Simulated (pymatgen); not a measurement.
# Diffraction lines of ZnCr₂Se₄

ZnCr₂Se₄, cubic, space group Fd3̄m (No. 227), a = 10.440 Å. The X-ray powder pattern was calculated from the crystal structure from 10° to 90° for Cu Kα radiation (1.5418 Å) (kinematic theory, neutral, spherical atoms, B factors of 1.3 to 1.6 Å²). Only the 25 strongest lines are included. Each line is drawn as a peak 0.32° wide.

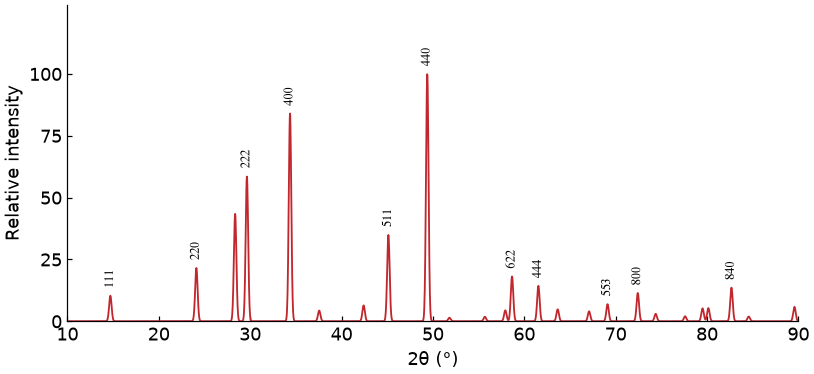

The highest line, (440), stands at 2θ = 49.38° (d = 1.845 Å). The next strongest, (400) at 34.36°, reaches 84 % of it. The first line, (111) at 14.70°, comes from the widest-spaced planes that reflect noticeably, 6.027 Å apart. Beyond 58° no line exceeds 19 %; atomic scattering factors for X-rays fall with angle.

The nine strongest lines:

| 2θ (°) | d (Å) | hkl | planes | relative intensity |
| --- | --- | --- | --- | --- |
| 24.11 | 3.691 | 220 | 12 | 22 |
| 28.35 | 3.148 | 311 | 24 | 43 |
| 29.64 | 3.014 | 222 | 8 | 59 |
| 34.36 | 2.610 | 400 | 6 | 84 |
| 45.13 | 2.009 | 511 | 32 | 35 |
| 49.38 | 1.845 | 440 | 12 | 100 |
| 58.66 | 1.574 | 622 | 24 | 18 |
| 61.54 | 1.507 | 444 | 8 | 14 |
| 82.67 | 1.167 | 840 | 24 | 14 |

Run time: 4 s on 1 thread of Intel Xeon Platinum 8375C at 2.90GHz (Ice Lake), shared host (pymatgen, X-ray powder pattern, ZnCr2Se4).
